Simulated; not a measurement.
# SiH4O: geometry relaxation

- system: SiH4O
- method: RKS PBE0-D4/def2-TZVP

Figures and captions count atoms from 1; the log counts them from 0 in places.

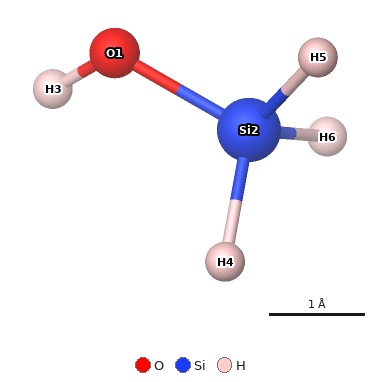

Figure 1. The structure as given in the input (ball-and-stick view, seen at a tilt; atoms are numbered from 1 in the order of the input). Bond lengths as drawn: H–O 0.97 Å, H–Si 1.48 to 1.49 Å and O–Si 1.65 Å.

## Input
```yaml
crystal:
  periodic: [false, false, false]
  atoms:
    - {symbol: O, position_ang: [1.301122, 0.340639, -0.809975]}
    - {symbol: Si, position_ang: [1.091762, 0.846703, -2.365433]}
    - {symbol: H, position_ang: [1.537949, -0.584467, -0.648535]}
    - {symbol: H, position_ang: [2.305034, 0.581270, -3.185241]}
    - {symbol: H, position_ang: [0.847683, 2.306021, -2.289412]}
    - {symbol: H, position_ang: [-0.067216, 0.176228, -3.011749]}
basis:
  gaussian: {orbitals: def2-TZVP}
hamiltonian: {xc: pbe0, dispersion: d4}
relax: {f_tol: 0.005, max_steps: 200}
```

Machine: 4 CPU threads, shared host.

Launch command:
```bash
dft run in.yaml --threads 4 --pin off --events-out ev --progress --plain --max-ram 46080MiB --backend cpu
```

## Output
```
Functional definition: PBE0
  name "PBE0"
  cite "Adamo & Barone, J. Chem. Phys. 110, 6158 (1999) doi:10.1063/1.478522"
  cite "Perdew, Burke & Ernzerhof, Phys. Rev. Lett. 77, 3865 (1996) doi:10.1103/PhysRevLett.77.3865"
  parent pbe
  parameter a = 0.25
  parameter kappa = 0.804
  parameter beta = 0.06672455060314922
  exchange = (1 - a)*pbe_x(kappa = kappa, mu = beta*pi^2/3) + a*exact_x
  correlation = pbe_c(beta = beta)
595 factors; their error is unknown
mean field evaluation 1: about -9982.2197 eV, gradient 5.0e1 eV
mean field evaluation 2: about -9974.4471 eV, gradient 8.2e1 eV
mean field evaluation 4: about -9986.1885 eV, gradient 1.1e0 eV
mean field evaluation 8: about -9986.2290 eV, gradient 1.7e-1 eV
mean field -9986.22905950 eV, -366.9871490275 hartree, gradient 4.0e-5 eV, S^2 0.000000; 0 other end points of the search recorded, 0 dependent functions left out
the calculation of the forces begins
reference -9986.22908495 eV, -366.9871499628 hartree; 13, 13 occupied and 79, 79 virtual orbitals, 595 factors
relax step   1: F+E_penalty+E_count = -9986.28205377 eV  Δ(F+E_penalty+E_count) = +0.000e0 eV  max|allowed force component| = 5.542e-1 eV/Å  Δτ_max = 0.0000 Å  (23 SCF iters, accepted)
these checks for a lower state are left out or cut short: starts, cluster_reference, orbital_swaps, neighbouring_geometries, increment
595 factors; their error is unknown
mean field evaluation 16: about -9986.1940 eV, gradient 7.0e-1 eV
mean field -9986.23278379 eV, -366.9872858927 hartree, gradient 8.3e-6 eV, S^2 0.000000; 0 other end points of the search recorded, 0 dependent functions left out
the calculation of the forces begins
reference -9986.23280919 eV, -366.9872868261 hartree; 13, 13 occupied and 79, 79 virtual orbitals, 595 factors
relax step   2: F+E_penalty+E_count = -9986.28577855 eV  Δ(F+E_penalty+E_count) = -3.725e-3 eV  max|allowed force component| = 1.175e-1 eV/Å  Δτ_max = 0.0091 Å  (29 SCF iters, accepted)
these checks for a lower state are left out or cut short: starts, cluster_reference, orbital_swaps, neighbouring_geometries, increment
595 factors; their error is unknown
mean field -9986.23307804 eV, -366.9872967061 hartree, gradient 8.4e-6 eV, S^2 0.000000; 0 other end points of the search recorded, 0 dependent functions left out
the calculation of the forces begins
reference -9986.23310343 eV, -366.9872976390 hartree; 13, 13 occupied and 79, 79 virtual orbitals, 595 factors
relax step   3: F+E_penalty+E_count = -9986.28607505 eV  Δ(F+E_penalty+E_count) = -2.965e-4 eV  max|allowed force component| = 2.740e-2 eV/Å  Δτ_max = 0.0055 Å  (29 SCF iters, accepted)
these checks for a lower state are left out or cut short: starts, cluster_reference, orbital_swaps, neighbouring_geometries, increment
595 factors; their error is unknown
mean field evaluation 32: about -9986.2332 eV, gradient 1.8e-1 eV
mean field -9986.23327405 eV, -366.9873039093 hartree, gradient 8.4e-6 eV, S^2 0.000000; 0 other end points of the search recorded, 0 dependent functions left out
the calculation of the forces begins
reference -9986.23329944 eV, -366.9873048424 hartree; 13, 13 occupied and 79, 79 virtual orbitals, 595 factors
relax step   4: F+E_penalty+E_count = -9986.28627246 eV  Δ(F+E_penalty+E_count) = -1.974e-4 eV  max|allowed force component| = 5.671e-3 eV/Å  Δτ_max = 0.0183 Å  (27 SCF iters, accepted)
these checks for a lower state are left out or cut short: starts, cluster_reference, orbital_swaps, neighbouring_geometries, increment
595 factors; their error is unknown
mean field -9986.23328659 eV, -366.9873043702 hartree, gradient 8.4e-6 eV, S^2 0.000000; 0 other end points of the search recorded, 0 dependent functions left out
the calculation of the forces begins
reference -9986.23331198 eV, -366.9873053033 hartree; 13, 13 occupied and 79, 79 virtual orbitals, 595 factors
relax step   5: F+E_penalty+E_count = -9986.28628602 eV  Δ(F+E_penalty+E_count) = -1.356e-5 eV  max|allowed force component| = 4.502e-3 eV/Å  Δτ_max = 0.0054 Å  (28 SCF iters, accepted)
```

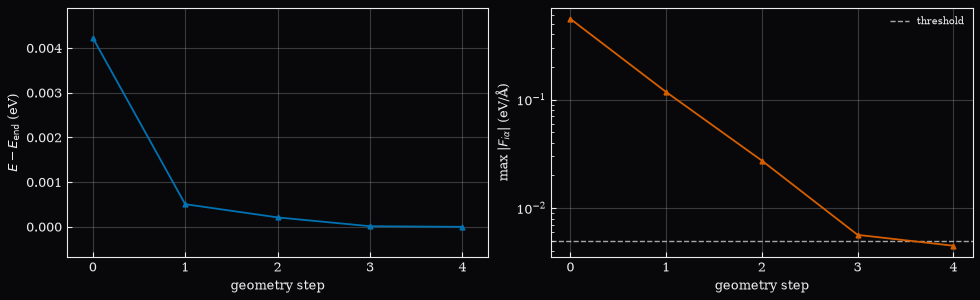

Figure 2. Progress of the relaxation, step by step (the first geometry is step 0 here and step 1 in the log).

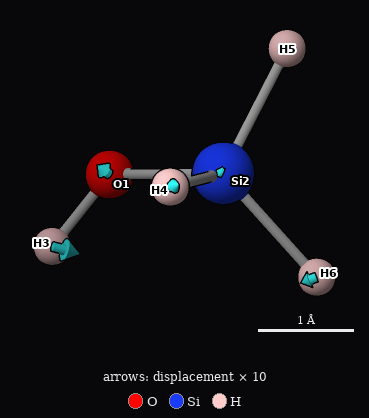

Figure 3. The starting structure with the displacements as teal arrows, magnified 10 times (ball-and-stick view, seen at a tilt). The two geometries are laid on each other by the best rigid fit. After 4 geometry steps the energy has fallen by 0.004 eV. Largest force component: 0.55 eV/Å at the start, 0.0045 eV/Å at the end. The largest move after the best rigid fit is that of H3, 0.034 Å. Largest moves by element: H 0.034 Å, O 0.020 Å, Si 0.009 Å. Distances before and after: O1–H3 0.968 → 0.958 Å. (Atoms are counted from 1 in the order of the input.)

```
595 factors; their error is unknown
mean field -9986.23328659 eV, -366.9873043702 hartree, gradient 4.4e-5 eV, S^2 0.000000; 1 other end points of the search recorded, 0 dependent functions left out
the calculation of the forces begins
reference -9986.23331198 eV, -366.9873053033 hartree; 13, 13 occupied and 79, 79 virtual orbitals, 595 factors
Total energy: -9986.28631141 eV, -366.9892529964 hartree
Atom 0 at     1.320300     0.345747    -0.807006 Å, force     0.001093    -0.002356     0.002706 eV/Å
Atom 1 at     1.100140     0.847369    -2.360991 Å, force    -0.000770     0.003174    -0.004502 eV/Å
Atom 2 at     1.504841    -0.581990    -0.658139 Å, force    -0.000653     0.000481     0.000356 eV/Å
Atom 3 at     2.304075     0.588154    -3.197961 Å, force    -0.000467    -0.000000     0.000663 eV/Å
Atom 4 at     0.844290     2.303649    -2.285172 Å, force     0.000107    -0.001097    -0.000106 eV/Å
Atom 5 at    -0.057311     0.163465    -3.001076 Å, force     0.000690    -0.000202     0.000882 eV/Å
Dipole moment:     0.045182    -0.271343    -0.064231 e Å
```

## Trajectory as extended XYZ (Å, eV, eV/Å), 5 frames, from step=1 to step=5
```
6
Properties=species:S:1:pos:R:3:forces:R:3 step=1 energy=-9986.28205
O     1.3011    0.3406   -0.8100    0.1224  -0.4975   0.1080
Si    1.0918    0.8467   -2.3654    0.0561  -0.0121   0.0973
H     1.5379   -0.5845   -0.6485   -0.1520   0.5542  -0.1507
H     2.3050    0.5813   -3.1852   -0.0050  -0.0074  -0.0335
H     0.8477    2.3060   -2.2894   -0.0052  -0.0184   0.0049
H    -0.0672    0.1762   -3.0117   -0.0163  -0.0188  -0.0259
6
Properties=species:S:1:pos:R:3:forces:R:3 step=2 energy=-9986.28578
O     1.3028    0.3404   -0.8078    0.0284  -0.0892   0.0222
Si    1.0948    0.8467   -2.3625    0.0119  -0.0185   0.0343
H     1.5322   -0.5784   -0.6522   -0.0377   0.1175  -0.0491
H     2.3027    0.5792   -3.1907    0.0034   0.0050  -0.0037
H     0.8465    2.3045   -2.2846    0.0033  -0.0071   0.0002
H    -0.0626    0.1740   -3.0124   -0.0093  -0.0077  -0.0038
6
Properties=species:S:1:pos:R:3:forces:R:3 step=3 energy=-9986.28607
O     1.3053    0.3412   -0.8076   -0.0013   0.0274   0.0070
Si    1.0955    0.8459   -2.3619    0.0057  -0.0043   0.0068
H     1.5275   -0.5770   -0.6548   -0.0022  -0.0198  -0.0124
H     2.3033    0.5814   -3.1916   -0.0010  -0.0013  -0.0012
H     0.8474    2.3034   -2.2840   -0.0030   0.0004  -0.0015
H    -0.0626    0.1715   -3.0104    0.0018  -0.0025   0.0012
6
Properties=species:S:1:pos:R:3:forces:R:3 step=4 energy=-9986.28627
O     1.3168    0.3451   -0.8068    0.0006   0.0025  -0.0024
Si    1.0990    0.8474   -2.3611    0.0016  -0.0039   0.0057
H     1.5101   -0.5810   -0.6589   -0.0015  -0.0015   0.0005
H     2.3039    0.5860   -3.1957    0.0009   0.0012  -0.0022
H     0.8449    2.3038   -2.2852   -0.0007   0.0020  -0.0007
H    -0.0584    0.1651   -3.0027   -0.0009  -0.0003  -0.0008
6
Properties=species:S:1:pos:R:3:forces:R:3 step=5 energy=-9986.28629
O     1.3203    0.3457   -0.8070    0.0011  -0.0024   0.0027
Si    1.1001    0.8474   -2.3610   -0.0008   0.0032  -0.0045
H     1.5048   -0.5820   -0.6581   -0.0007   0.0005   0.0004
H     2.3041    0.5882   -3.1980   -0.0005   0.0000   0.0007
H     0.8443    2.3036   -2.2852    0.0001  -0.0011  -0.0001
H    -0.0573    0.1635   -3.0011    0.0007  -0.0002   0.0009
```

## Results in brief

| quantity | value |
| --- | --- |
| outcome | converged |
| total energy | −9986.2863 eV |
| mean-field energy | −9986.2333 eV |
| dispersion energy | −0.0530 eV |
| SCF solution under orbital rotations | stable |
| largest force (length of the vector) at the end | 0.006 eV/Å |
| dipole moment | 1.36 D |
| wall time | 2.3 s (CPU time 6.9 s) |
| peak memory | 0.92 GiB |

Hardware used: 4 threads of AMD EPYC 7R13. The machine was shared with other jobs. The program was a development build.
